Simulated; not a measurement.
# Bands of PbS along high-symmetry lines

Galena (PbS) in the cubic space group Fm3̄m, with a = 5.931 Å. These bands were calculated with the PBE functional (a plane-wave cutoff of 420 eV and 14 × 14 × 14 k-points). Dots are the computed points. Zero is the top of the valence band.

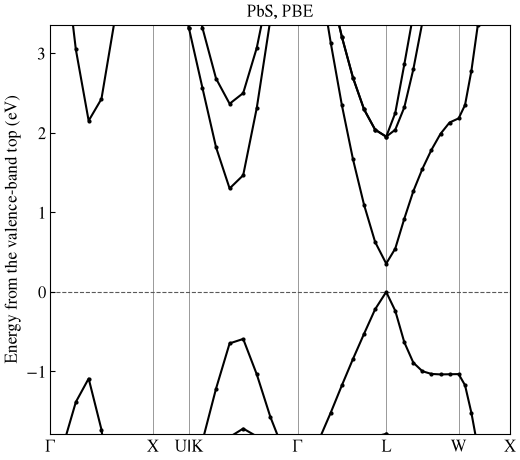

## Exercises

1. Where on the path is the highest filled state?
2. Where is the bottom of the conduction band?
3. Is the gap on this path direct, and how large is it?

## Answers

1. At L.
2. At L.
3. Direct, 0.36 eV.

The run leaves out spin–orbit coupling, which for Pb splits and shifts bands noticeably.

What the underlying runs cost (PBE, PbS, 2 atoms, k-mesh 14×14×14, cutoff 420 eV), all on 4 threads of Arm Neoverse V1, shared host:

| run | dense mesh | wall time |
| --- | --- | --- |
| SCF | – | 1.4 s |
| SCF, dense-mesh levels and bands, from a saved state | 16×16×16 | 2.6 s |
